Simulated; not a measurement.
# C9H17FN2Ti: one molecule under many settings

Aim: run C9H17FN2Ti under a spread of inputs, and see what each costs and gives.

The runs use an electronic-structure code, Gaussian basis; the settings change from run to run.

**1. The molecule**

An earlier PBE0-D4 in a triple-zeta def2 set relaxation fixed the geometry.

30 atoms, charge 0, spin multiplicity 1.

Atoms are counted from 1 here; the program's logs count them from 0.

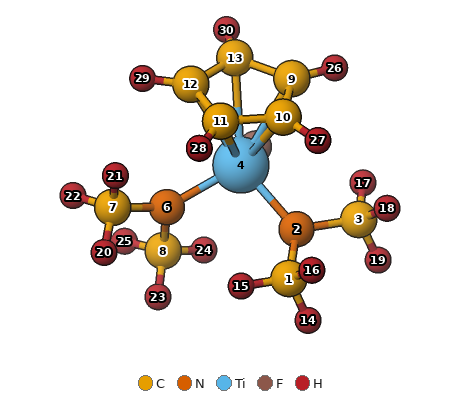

The geometry (carbon amber, nitrogen orange, titanium blue, fluorine brown, hydrogen red); atoms are numbered from 1 in the order of the file.

**2. rPW86-PBE/def2-TZVPD**

This run has atoms shaken by 0.08 Å, D3(BJ) dispersion, relativity set to scalar.

Contents of in.yaml:

```yaml
crystal:
  periodic: [false, false, false]
  atoms:
    - {symbol: C, position_ang: [-1.887033, 1.413280, 0.773565]}
    - {symbol: N, position_ang: [-0.513011, 1.148719, 1.165454]}
    - {symbol: C, position_ang: [0.141758, 2.292207, 1.838121]}
    - {symbol: Ti, position_ang: [0.566648, -0.080147, 0.178642]}
    - {symbol: F, position_ang: [1.660372, -0.327935, 1.728544]}
    - {symbol: N, position_ang: [-0.629945, -1.481104, -0.003952]}
    - {symbol: C, position_ang: [-1.155218, -2.337665, -1.057508]}
    - {symbol: C, position_ang: [-1.052597, -2.099441, 1.384478]}
    - {symbol: C, position_ang: [2.240487, 1.219468, -0.808243]}
    - {symbol: C, position_ang: [0.998575, 1.437994, -1.415279]}
    - {symbol: C, position_ang: [0.478623, 0.331568, -2.179877]}
    - {symbol: C, position_ang: [1.591862, -0.660762, -1.812197]}
    - {symbol: C, position_ang: [2.708364, -0.214319, -1.241560]}
    - {symbol: H, position_ang: [-2.311311, 1.723180, 1.557771]}
    - {symbol: H, position_ang: [-2.363881, 0.525736, 0.177873]}
    - {symbol: H, position_ang: [-1.944032, 2.299644, 0.124440]}
    - {symbol: H, position_ang: [1.191403, 1.946882, 2.021550]}
    - {symbol: H, position_ang: [0.254691, 3.264918, 1.219844]}
    - {symbol: H, position_ang: [-0.407757, 2.445661, 2.711623]}
    - {symbol: H, position_ang: [-2.235657, -2.379274, -1.101986]}
    - {symbol: H, position_ang: [-0.829680, -1.866290, -2.022567]}
    - {symbol: H, position_ang: [-0.950807, -3.283773, -1.098566]}
    - {symbol: H, position_ang: [-2.163715, -1.927627, 1.381424]}
    - {symbol: H, position_ang: [-0.550208, -1.466687, 2.026340]}
    - {symbol: H, position_ang: [-0.741139, -3.132467, 1.499048]}
    - {symbol: H, position_ang: [2.933831, 1.825139, -0.033076]}
    - {symbol: H, position_ang: [0.581411, 2.419476, -1.249432]}
    - {symbol: H, position_ang: [-0.270365, 0.244134, -2.597604]}
    - {symbol: H, position_ang: [1.436476, -1.754906, -2.267061]}
    - {symbol: H, position_ang: [3.406295, -0.608910, -0.674518]}
basis:
  gaussian: {orbitals: def2-TZVPD}
hamiltonian: {xc: {name: rPW86-PBE}, dispersion: d3bj, pseudopotentials: {relativity: scalar}}
output: {forces: true}
```

Started as:

```console
$ dft run in.yaml --threads 11 --pin off --events-out ev --progress --plain --max-ram 166912MiB --backend cuda --devices 0, --max-vram 75GiB
```

What it wrote, cut to the lines that bear on the results:

```text
Functional definition: rPW86-PBE
  name "rPW86-PBE"
  cite "Murray, Lee & Langreth, J. Chem. Theory Comput. 5, 2754 (2009) doi:10.1021/ct900365q"
  cite "Perdew, Burke & Ernzerhof, Phys. Rev. Lett. 77, 3865 (1996) doi:10.1103/PhysRevLett.77.3865"
  parent pbe
[...]
3414 factors; their error is unknown
[...]
mean field -38582.81660326 eV, -1417.8923577976 hartree, gradient 1.8e-5 eV, S^2 0.000000; 0 other end points of the search recorded, 0 dependent functions left out
[...]
reference -38582.81681981 eV, -1417.8923657554 hartree; 58, 58 occupied and 590, 590 virtual orbitals, 3414 factors
Total energy: -38583.85586978 eV, -1417.9305501374 hartree
Relativity: scalar
Atom 0 at    -1.887033     1.413280     0.773565 Å, force     2.909855    -2.574151    -6.627142 eV/Å
Atom 1 at    -0.513011     1.148719     1.165454 Å, force     0.161734     0.592523    -1.176395 eV/Å
Atom 2 at     0.141758     2.292207     1.838121 Å, force     1.660886    -0.601091    -2.362129 eV/Å
Atom 3 at     0.566648    -0.080147     0.178642 Å, force     1.592368     0.087707     2.726919 eV/Å
Atom 4 at     1.660372    -0.327935     1.728544 Å, force    -0.134368    -0.223185    -0.985784 eV/Å
Atom 5 at    -0.629945    -1.481104    -0.003952 Å, force    -1.247383    -3.237439     0.680314 eV/Å
Atom 6 at    -1.155218    -2.337665    -1.057508 Å, force    -0.894958     6.450657    -1.626092 eV/Å
[...]
Atom 14 at    -2.363881     0.525736     0.177873 Å, force     0.670947     1.435712     1.419539 eV/Å
Atom 15 at    -1.944032     2.299644     0.124440 Å, force     0.091535     0.060149    -0.598463 eV/Å
Atom 16 at     1.191403     1.946882     2.021550 Å, force    -0.761601     0.442362     0.431875 eV/Å
Atom 17 at     0.254691     3.264918     1.219844 Å, force    -0.563623    -1.149955     0.579696 eV/Å
Atom 18 at    -0.407757     2.445661     2.711623 Å, force    -0.633700     0.794647     1.856482 eV/Å
Atom 19 at    -2.235657    -2.379274    -1.101986 Å, force    -0.944764     0.594635     0.241487 eV/Å
Atom 20 at    -0.829680    -1.866290    -2.022567 Å, force    -0.372682    -0.604965     0.450544 eV/Å
Atom 21 at    -0.950807    -3.283773    -1.098566 Å, force     2.258738    -5.755712     0.411497 eV/Å
Atom 22 at    -2.163715    -1.927627     1.381424 Å, force     0.788039    -0.496443     0.548601 eV/Å
Atom 23 at    -0.550208    -1.466687     2.026340 Å, force     0.681863     1.021005     2.218258 eV/Å
Atom 24 at    -0.741139    -3.132467     1.499048 Å, force    -0.037872    -0.273519    -0.158973 eV/Å
Atom 25 at     2.933831     1.825139    -0.033076 Å, force    -2.092699    -1.011907    -2.013574 eV/Å
Atom 26 at     0.581411     2.419476    -1.249432 Å, force    -0.659067     0.179589    -0.323418 eV/Å
Atom 27 at    -0.270365     0.244134    -2.597604 Å, force   -13.003206    -1.770786    -7.340611 eV/Å
Atom 28 at     1.436476    -1.754906    -2.267061 Å, force     0.573452     2.160532     1.134497 eV/Å
Atom 29 at     3.406295    -0.608910    -0.674518 Å, force     3.568171    -2.497677     2.005006 eV/Å
Dipole moment:    -0.399019    -0.049678    -0.275082 e Å
```

Run time: 5.5 s. Hardware: 1 × H100 with 11 threads of AMD EPYC 7R13, shared host.

Largest force 19.891 eV/Å, dipole 2.34 D.

**3. HSE06/def2-TZVP**

Set apart from the defaults: D3(BJ) with three-body dispersion, relativity set to scalar.

Contents of in.yaml:

```yaml
crystal:
  periodic: [false, false, false]
  atoms:
    - {symbol: C, position_ang: [-1.882142, 1.394895, 0.760102]}
    - {symbol: N, position_ang: [-0.511464, 1.134709, 1.098282]}
    - {symbol: C, position_ang: [0.100815, 2.229446, 1.804665]}
    - {symbol: Ti, position_ang: [0.634177, -0.143489, 0.270668]}
    - {symbol: F, position_ang: [1.732709, -0.590393, 1.638919]}
    - {symbol: N, position_ang: [-0.584073, -1.560336, -0.021834]}
    - {symbol: C, position_ang: [-1.135987, -2.317730, -1.107807]}
    - {symbol: C, position_ang: [-1.050820, -2.064941, 1.256115]}
    - {symbol: C, position_ang: [2.283140, 1.164018, -0.791634]}
    - {symbol: C, position_ang: [1.048041, 1.473472, -1.399856]}
    - {symbol: C, position_ang: [0.595044, 0.319019, -2.063675]}
    - {symbol: C, position_ang: [1.563155, -0.698946, -1.882854]}
    - {symbol: C, position_ang: [2.604904, -0.174324, -1.103890]}
    - {symbol: H, position_ang: [-2.472212, 1.627918, 1.658699]}
    - {symbol: H, position_ang: [-2.327075, 0.525597, 0.273903]}
    - {symbol: H, position_ang: [-1.986288, 2.255327, 0.077781]}
    - {symbol: H, position_ang: [1.130613, 1.988585, 2.080741]}
    - {symbol: H, position_ang: [0.112970, 3.159065, 1.211169]}
    - {symbol: H, position_ang: [-0.442721, 2.445631, 2.735545]}
    - {symbol: H, position_ang: [-2.235655, -2.289068, -1.088398]}
    - {symbol: H, position_ang: [-0.811388, -1.930614, -2.071903]}
    - {symbol: H, position_ang: [-0.844008, -3.376831, -1.049363]}
    - {symbol: H, position_ang: [-2.144067, -1.980330, 1.337192]}
    - {symbol: H, position_ang: [-0.614441, -1.508407, 2.088411]}
    - {symbol: H, position_ang: [-0.782786, -3.122390, 1.385261]}
    - {symbol: H, position_ang: [2.866433, 1.824124, -0.166030]}
    - {symbol: H, position_ang: [0.527031, 2.416974, -1.337529]}
    - {symbol: H, position_ang: [-0.336750, 0.227839, -2.601560]}
    - {symbol: H, position_ang: [1.499211, -1.711371, -2.251412]}
    - {symbol: H, position_ang: [3.463615, -0.717448, -0.739709]}
basis:
  gaussian: {orbitals: def2-TZVP}
hamiltonian: {xc: {name: HSE06}, dispersion: d3bjatm, pseudopotentials: {relativity: scalar}}
output: {forces: true}
```

Same command.

What it wrote, cut to the lines that bear on the results:

```text
Functional definition: HSE06
  name "HSE06"
  cite "Heyd, Scuseria & Ernzerhof, J. Chem. Phys. 118, 8207 (2003) doi:10.1063/1.1564060"
  cite "Krukau, Vydrov, Izmaylov & Scuseria, J. Chem. Phys. 125, 224106 (2006) doi:10.1063/1.2404663"
  cite "Heyd & Scuseria, J. Chem. Phys. 120, 7274 (2004) doi:10.1063/1.1668634"
  cite "Ernzerhof & Perdew, J. Chem. Phys. 109, 3313 (1998) doi:10.1063/1.476928"
  cite "Perdew, Burke & Ernzerhof, Phys. Rev. Lett. 77, 3865 (1996) doi:10.1103/PhysRevLett.77.3865"
  parent pbe
[...]
  # The whole range is PBE's own exchange, as in plane waves. The composition of these papers is wPBEh.
[...]
3300 factors; their error is unknown
211 factors; integrals over basis functions are off by at most 2.0e-7 eV
[...]
Atom 20 at    -0.811388    -1.930614    -2.071903 Å, force    -0.000129    -0.000627     0.003530 eV/Å
Atom 21 at    -0.844008    -3.376831    -1.049363 Å, force     0.000177    -0.000441     0.000548 eV/Å
Atom 22 at    -2.144067    -1.980330     1.337192 Å, force    -0.002049    -0.000802     0.001462 eV/Å
Atom 23 at    -0.614441    -1.508407     2.088411 Å, force    -0.000549    -0.000749    -0.001122 eV/Å
Atom 24 at    -0.782786    -3.122390     1.385261 Å, force    -0.000045    -0.001961     0.000555 eV/Å
Atom 25 at     2.866433     1.824124    -0.166030 Å, force    -0.000621    -0.001265    -0.002278 eV/Å
Atom 26 at     0.527031     2.416974    -1.337529 Å, force     0.001659    -0.002510    -0.000562 eV/Å
Atom 27 at    -0.336750     0.227839    -2.601560 Å, force     0.003001     0.000981     0.001250 eV/Å
Atom 28 at     1.499211    -1.711371    -2.251412 Å, force     0.001437     0.002758     0.001163 eV/Å
Atom 29 at     3.463615    -0.717448    -0.739709 Å, force    -0.001962     0.000727    -0.001029 eV/Å
Dipole moment:    -0.328284     0.067003    -0.308992 e Å
```

Run time: 4.2 s. Hardware: 1 × H100 with 11 threads of AMD EPYC 7R13, shared host.

Largest force 0.047 eV/Å, dipole 2.19 D.

**4. PBE0/STO-3G**

Options: atoms shaken by 0.03 Å, relativity set to none.

Contents of in.yaml:

```yaml
crystal:
  periodic: [false, false, false]
  atoms:
    - {symbol: C, position_ang: [-1.831440, 1.428406, 0.753450]}
    - {symbol: N, position_ang: [-0.491538, 1.129979, 1.062985]}
    - {symbol: C, position_ang: [0.120174, 2.224114, 1.776029]}
    - {symbol: Ti, position_ang: [0.668045, -0.106377, 0.257987]}
    - {symbol: F, position_ang: [1.724229, -0.616464, 1.593815]}
    - {symbol: N, position_ang: [-0.604660, -1.523190, 0.030920]}
    - {symbol: C, position_ang: [-1.131549, -2.307613, -1.090382]}
    - {symbol: C, position_ang: [-1.030154, -2.080059, 1.231114]}
    - {symbol: C, position_ang: [2.233553, 1.116482, -0.775421]}
    - {symbol: C, position_ang: [1.009619, 1.459439, -1.379271]}
    - {symbol: C, position_ang: [0.561554, 0.288348, -2.081810]}
    - {symbol: C, position_ang: [1.552010, -0.713752, -1.893142]}
    - {symbol: C, position_ang: [2.624372, -0.130477, -1.071225]}
    - {symbol: H, position_ang: [-2.499563, 1.612046, 1.676642]}
    - {symbol: H, position_ang: [-2.349118, 0.596965, 0.274675]}
    - {symbol: H, position_ang: [-2.035437, 2.255969, 0.070207]}
    - {symbol: H, position_ang: [1.155277, 1.951180, 2.123896]}
    - {symbol: H, position_ang: [0.129274, 3.175838, 1.238723]}
    - {symbol: H, position_ang: [-0.466792, 2.465497, 2.737449]}
    - {symbol: H, position_ang: [-2.233925, -2.271915, -1.112229]}
    - {symbol: H, position_ang: [-0.797141, -1.916935, -2.082400]}
    - {symbol: H, position_ang: [-0.887004, -3.370379, -1.055335]}
    - {symbol: H, position_ang: [-2.116757, -2.013764, 1.316368]}
    - {symbol: H, position_ang: [-0.545078, -1.486643, 2.107136]}
    - {symbol: H, position_ang: [-0.804937, -3.113429, 1.371725]}
    - {symbol: H, position_ang: [2.882207, 1.852549, -0.182827]}
    - {symbol: H, position_ang: [0.513697, 2.399507, -1.257911]}
    - {symbol: H, position_ang: [-0.365867, 0.282083, -2.598027]}
    - {symbol: H, position_ang: [1.484562, -1.700768, -2.266970]}
    - {symbol: H, position_ang: [3.450561, -0.674776, -0.710501]}
basis:
  gaussian: {orbitals: STO-3G}
hamiltonian: {xc: {name: PBE0}, pseudopotentials: {relativity: none}}
output: {forces: true}
```

Started as:

```console
$ dft run in.yaml --threads 11 --pin off --events-out ev --progress --plain --max-ram 166912MiB --backend cpu
```

What it wrote, cut to the lines that bear on the results:

```text
Functional definition: PBE0
  name "PBE0"
  cite "Adamo & Barone, J. Chem. Phys. 110, 6158 (1999) doi:10.1063/1.478522"
  cite "Perdew, Burke & Ernzerhof, Phys. Rev. Lett. 77, 3865 (1996) doi:10.1103/PhysRevLett.77.3865"
  parent pbe
[...]
1355 factors; integrals over basis functions are off by at most 5.9e-5 eV
[...]
mean field -37976.02903756 eV, -1395.5933260535 hartree, gradient 2.7e-5 eV, S^2 0.000000; 0 other end points of the search recorded, 0 dependent functions left out
[...]
reference -37976.02906635 eV, -1395.5933271112 hartree; 58, 58 occupied and 37, 37 virtual orbitals, 1355 factors
Total energy: -37976.02906635 eV, -1395.5933271112 hartree
Atom 0 at    -1.831440     1.428406     0.753450 Å, force    -4.753117    -0.084841     0.928689 eV/Å
Atom 1 at    -0.491538     1.129979     1.062985 Å, force     1.833055    -0.749177     0.118890 eV/Å
[...]
Atom 20 at    -0.797141    -1.916935    -2.082400 Å, force    -0.088040    -0.229799     0.805956 eV/Å
Atom 21 at    -0.887004    -3.370379    -1.055335 Å, force     0.469987    -0.568032     0.264723 eV/Å
Atom 22 at    -2.116757    -2.013764     1.316368 Å, force    -0.759236     0.151056     0.465336 eV/Å
Atom 23 at    -0.545078    -1.486643     2.107136 Å, force    -1.196616    -1.270011    -1.365030 eV/Å
Atom 24 at    -0.804937    -3.113429     1.371725 Å, force     0.730229    -1.769968     0.113863 eV/Å
Atom 25 at     2.882207     1.852549    -0.182827 Å, force    -1.269022    -1.229732    -0.918980 eV/Å
Atom 26 at     0.513697     2.399507    -1.257911 Å, force    -0.487915     0.809445    -0.179506 eV/Å
Atom 27 at    -0.365867     0.282083    -2.598027 Å, force    -1.131364    -0.520125    -0.834714 eV/Å
Atom 28 at     1.484562    -1.700768    -2.266970 Å, force     0.143175    -1.541514    -0.509701 eV/Å
Atom 29 at     3.450561    -0.674776    -0.710501 Å, force     1.574297    -0.739940     0.502398 eV/Å
Dipole moment:     0.043976     0.046161    -0.160819 e Å
```

Wall time 2.1 s (11 threads of AMD EPYC 7R13, shared host).

Largest force 7.361 eV/Å, dipole 0.83 D.

**5. r2SCANh/ANO-RCC-VTZP**

This run has charge +1, multiplicity 2, a grid of angular degree 47, the search for lower states set to off.

Contents of in.yaml:

```yaml
crystal:
  periodic: [false, false, false]
  atoms:
    - {symbol: C, position_ang: [-1.882142, 1.394895, 0.760102]}
    - {symbol: N, position_ang: [-0.511464, 1.134709, 1.098282]}
    - {symbol: C, position_ang: [0.100815, 2.229446, 1.804665]}
    - {symbol: Ti, position_ang: [0.634177, -0.143489, 0.270668]}
    - {symbol: F, position_ang: [1.732709, -0.590393, 1.638919]}
    - {symbol: N, position_ang: [-0.584073, -1.560336, -0.021834]}
    - {symbol: C, position_ang: [-1.135987, -2.317730, -1.107807]}
    - {symbol: C, position_ang: [-1.050820, -2.064941, 1.256115]}
    - {symbol: C, position_ang: [2.283140, 1.164018, -0.791634]}
    - {symbol: C, position_ang: [1.048041, 1.473472, -1.399856]}
    - {symbol: C, position_ang: [0.595044, 0.319019, -2.063675]}
    - {symbol: C, position_ang: [1.563155, -0.698946, -1.882854]}
    - {symbol: C, position_ang: [2.604904, -0.174324, -1.103890]}
    - {symbol: H, position_ang: [-2.472212, 1.627918, 1.658699]}
    - {symbol: H, position_ang: [-2.327075, 0.525597, 0.273903]}
    - {symbol: H, position_ang: [-1.986288, 2.255327, 0.077781]}
    - {symbol: H, position_ang: [1.130613, 1.988585, 2.080741]}
    - {symbol: H, position_ang: [0.112970, 3.159065, 1.211169]}
    - {symbol: H, position_ang: [-0.442721, 2.445631, 2.735545]}
    - {symbol: H, position_ang: [-2.235655, -2.289068, -1.088398]}
    - {symbol: H, position_ang: [-0.811388, -1.930614, -2.071903]}
    - {symbol: H, position_ang: [-0.844008, -3.376831, -1.049363]}
    - {symbol: H, position_ang: [-2.144067, -1.980330, 1.337192]}
    - {symbol: H, position_ang: [-0.614441, -1.508407, 2.088411]}
    - {symbol: H, position_ang: [-0.782786, -3.122390, 1.385261]}
    - {symbol: H, position_ang: [2.866433, 1.824124, -0.166030]}
    - {symbol: H, position_ang: [0.527031, 2.416974, -1.337529]}
    - {symbol: H, position_ang: [-0.336750, 0.227839, -2.601560]}
    - {symbol: H, position_ang: [1.499211, -1.711371, -2.251412]}
    - {symbol: H, position_ang: [3.463615, -0.717448, -0.739709]}
basis:
  gaussian: {orbitals: ANO-RCC-VTZP, final_grid: {core_spheres: 20, valence_spheres: 16, degree: 47}}
total_charge: 1
magnetization: {spin_polarized: true, initial_magnetization: 1}
hamiltonian: {xc: {name: r2SCANh}}
scf: {lower_state_search: off}
output: {forces: true}
```

Started as:

```console
$ dft run in.yaml --threads 11 --pin off --events-out ev --progress --plain --max-ram 166912MiB --backend cuda --devices 0, --max-vram 75GiB
```

What it wrote, cut to the lines that bear on the results:

```text
Functional definition: r2SCANh
  name "r2SCANh"
  cite "Bursch, Neugebauer, Ehlert & Grimme, J. Chem. Phys. 156, 134105 (2022) doi:10.1063/5.0086040"
  cite "Furness, Kaplan, Ning, Perdew & Sun, J. Phys. Chem. Lett. 11, 8208 (2020) doi:10.1021/acs.jpclett.0c02405"
  cite "Furness, Kaplan, Ning, Perdew & Sun, J. Phys. Chem. Lett. 11, 9248 (2020) doi:10.1021/acs.jpclett.0c03077"
  parent r2scan
[...]
4099 factors; their error is unknown
[...]
mean field -38542.12967321 eV, -1416.3971406966 hartree, gradient 2.9e-6 eV, S^2 0.795577; 0 other end points of the search recorded, 0 dependent functions left out
[...]
reference -38542.12970231 eV, -1416.3971417662 hartree; 58, 57 occupied and 599, 600 virtual orbitals, 4099 factors
Total energy: -38542.12970231 eV, -1416.3971417662 hartree
Relativity: scalar
[...]
Atom 22 at    -2.144067    -1.980330     1.337192 Å, force     0.166162     0.032172    -0.074226 eV/Å
Atom 23 at    -0.614441    -1.508407     2.088411 Å, force    -0.006606    -0.025290     0.004505 eV/Å
Atom 24 at    -0.782786    -3.122390     1.385261 Å, force    -0.063427     0.171383    -0.074780 eV/Å
Atom 25 at     2.866433     1.824124    -0.166030 Å, force     0.001495    -0.054861    -0.089702 eV/Å
Atom 26 at     0.527031     2.416974    -1.337529 Å, force     0.105230    -0.023494    -0.134490 eV/Å
Atom 27 at    -0.336750     0.227839    -2.601560 Å, force     0.113611     0.028266    -0.023468 eV/Å
Atom 28 at     1.499211    -1.711371    -2.251412 Å, force     0.041277     0.098914    -0.011369 eV/Å
Atom 29 at     3.463615    -0.717448    -0.739709 Å, force    -0.042003     0.060759    -0.050602 eV/Å
Dipole moment:    -0.795990     0.368451    -0.036096 e Å
Checks for a lower state left out: stability, starts, cluster_reference, orbital_swaps, neighbouring_geometries, increment
```

It took 17 s on 1 × H100 with 11 threads of AMD EPYC 7R13, shared host; peak host memory 3.1 GiB.

Largest force 2.761 eV/Å, ⟨S²⟩ 0.796.

**6. wB97X-V/def2-TZVPP**

Options: multiplicity 3.

Edit in.yaml of step 5 so:

```diff
@@ -34,7 +34,4 @@
 basis:
-  gaussian: {orbitals: ANO-RCC-VTZP, final_grid: {core_spheres: 20, valence_spheres: 16, degree: 47}}
-total_charge: 1
-magnetization: {spin_polarized: true, initial_magnetization: 1}
-hamiltonian: {xc: {name: r2SCANh}}
-scf: {lower_state_search: off}
-output: {forces: true}
+  gaussian: {orbitals: def2-TZVPP}
+magnetization: {spin_polarized: true, initial_magnetization: 2}
+hamiltonian: {xc: {name: wB97X-V}}
```

The command is unchanged.

What it wrote, cut to the lines that bear on the results:

```text
Functional definition: wB97X-V
  name "wB97X-V"
  cite "Mardirossian & Head-Gordon, Phys. Chem. Chem. Phys. 16, 9904 (2014) doi:10.1039/C3CP54374A"
  cite "Becke, J. Chem. Phys. 107, 8554 (1997) doi:10.1063/1.475007"
  cite "Vydrov & Van Voorhis, J. Chem. Phys. 133, 244103 (2010) doi:10.1063/1.3521275"
[...]
      + integral(e_c_pw_opposite_spin*poly(b97_u_opposite, cos0, cos1)) + vv10(b, c)
3569 factors; their error is unknown
871 factors; integrals over basis functions are off by at most 5.7e-6 eV
[...]
mean field -38421.47449293 eV, -1411.9631446044 hartree, gradient 7.2e-6 eV, S^2 2.010116; 6 other end points of the search recorded, 0 dependent functions left out
reference -38421.47448977 eV, -1411.9631444884 hartree; 59, 57 occupied and 615, 617 virtual orbitals, 3569 factors
Total energy: -38421.47448977 eV, -1411.9631444884 hartree
```

It took 18 s on 1 × H100 with 11 threads of AMD EPYC 7R13, shared host.

⟨S²⟩ 2.010.

**7. revPBE0/cc-pVTZ-DK**

Edit in.yaml of step 6 so:

```diff
@@ -34,4 +34,3 @@
 basis:
-  gaussian: {orbitals: def2-TZVPP}
-magnetization: {spin_polarized: true, initial_magnetization: 2}
-hamiltonian: {xc: {name: wB97X-V}}
+  gaussian: {orbitals: cc-pVTZ-DK}
+hamiltonian: {xc: {name: revPBE0}}
```

Same command.

What it wrote, cut to the lines that bear on the results:

```text
Functional definition: revPBE0
  name "revPBE0"
  cite "Zhang & Yang, Phys. Rev. Lett. 80, 890 (1998) doi:10.1103/PhysRevLett.80.890"
  cite "Adamo & Barone, J. Chem. Phys. 110, 6158 (1999) doi:10.1063/1.478522"
  cite "Perdew, Burke & Ernzerhof, Phys. Rev. Lett. 77, 3865 (1996) doi:10.1103/PhysRevLett.77.3865"
[...]
3664 factors; their error is unknown
[...]
mean field -38548.37596601 eV, -1416.6266877232 hartree, gradient 3.2e-5 eV, S^2 0.000000; 0 other end points of the search recorded, 0 dependent functions left out
reference -38548.37603765 eV, -1416.6266903560 hartree; 58, 58 occupied and 608, 608 virtual orbitals, 3664 factors
Total energy: -38548.37603765 eV, -1416.6266903560 hartree
Relativity: scalar
```

Wall time 3.2 s (1 × H100 with 11 threads of AMD EPYC 7R13, shared host).

[end of part 1 of 2]
